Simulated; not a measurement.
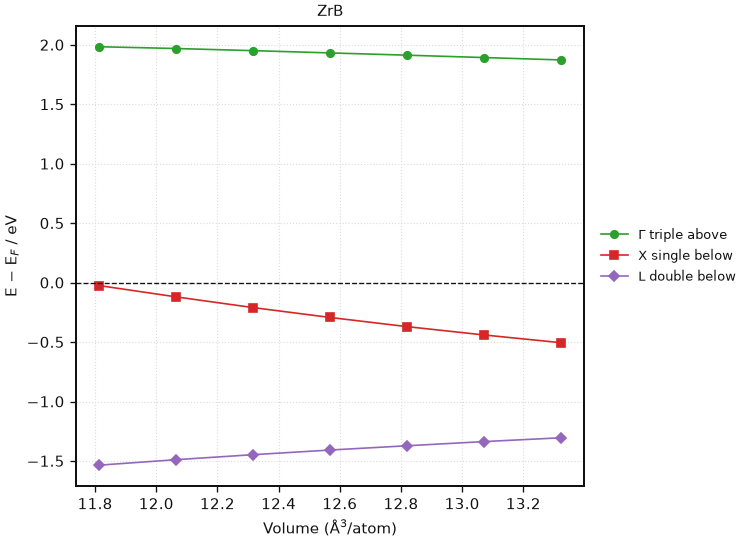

Levels at named k points against volume, from the Fermi level of each run. Each is named by its point, its degeneracy (spin aside) and its side of the Fermi level at the middle volume, where it is the nearest level on that side.

System: rocksalt ZrB, space group Fm-3m, 2 atoms in the primitive cell. The cell is scaled at fixed shape and fractional positions; at the middle volume, cubic a = 4.650 Å. Computed with an electronic-structure code: PBE, built-in PAW, no spin polarisation, no spin-orbit coupling, 10×10×10 k mesh, 420 eV cutoff, Fermi-Dirac smearing of 0.05 eV.

How does each level move against the Fermi level from 11.81 Å³/atom to 13.32 Å³/atom?

Answer. Γ triple above goes from +1.98 to +1.87 eV, X single below goes from −0.03 to −0.51 eV and L double below goes from −1.53 to −1.30 eV.

```csv
volume,Γ triple above (eV),X single below (eV),L double below (eV)
11.81 Å³/atom,1.98,−0.03,−1.53
12.07 Å³/atom,1.97,−0.12,−1.49
12.32 Å³/atom,1.95,−0.21,−1.45
12.57 Å³/atom,1.93,−0.29,−1.41
12.82 Å³/atom,1.91,−0.37,−1.37
13.07 Å³/atom,1.89,−0.44,−1.34
13.32 Å³/atom,1.87,−0.51,−1.30
```

The Fermi level is that of this mesh and smearing.

Time and hardware: 7 timed runs behind this (PBE single point; inputs of 2 atoms) needed 1 to 1.6 s of wall time each (median 1.3 s), on one thread of Intel Xeon at 2.3 GHz. Launch command: `dft run input.yaml --threads 1 --pin off --max-ram 3584MiB --backend cpu --events-out ev --progress --plain --runs-dir out`. The hosts were shared, and the program was a development build.
